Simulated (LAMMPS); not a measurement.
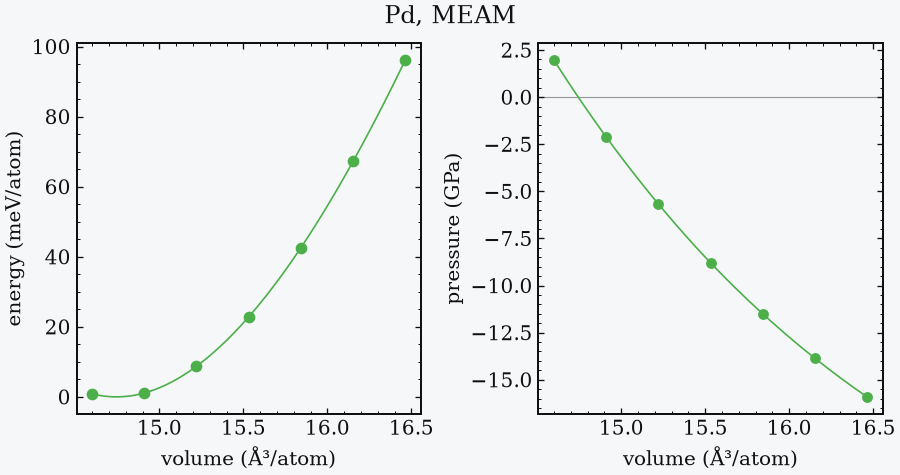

Plotted: energy and pressure against volume for Pd, space group P6_3/mmc (No. 194).

Cell as given: a = 2.784 Å, b = 2.784 Å, c = 4.629 Å, α = 90.00°, β = 90.00°, γ = 120.00°; 2 atoms.

Calculation (LAMMPS 22 Jul 2025 update 4): interatomic potential or force field; energies at scaled volumes of the given cell, shape and fractions fixed unless a setting frees them, counted from the fit's minimum, third-order Birch-Murnaghan fit.

method MEAM; potentials library.meam.

### What equilibrium volume and bulk modulus follow from the curve?

A third-order Birch–Murnaghan fit gives V0 = 14.74 Å³/atom, B0 = 194 GPa and B′ = 5.4.

### What does the pressure do across the range?

It falls from 1.96 GPa at volume 14.60 Å³/atom to −15.91 GPa at 16.46 Å³/atom, and changes sign near 14.75 Å³/atom.

Limits of the calculation: shape and atomic fractions are frozen while scaling, which makes layered, chain and framework solids too stiff.

The computed values:

```csv
volume (Å³/atom),energy (meV/atom),pressure (GPa)
14.60,0.88,1.96
14.91,1.11,-2.11
15.22,8.73,-5.67
15.53,22.81,-8.79
15.84,42.54,-11.50
16.15,67.18,-13.86
16.46,96.08,-15.91
```

Time and hardware: the LAMMPS run behind this took 0.13 s on one thread of Intel Xeon Platinum 8259CL (Skylake/Cascade Lake). The command was `lmp -in in.lammps -log none -nocite`. The host was shared, so the time is rough.
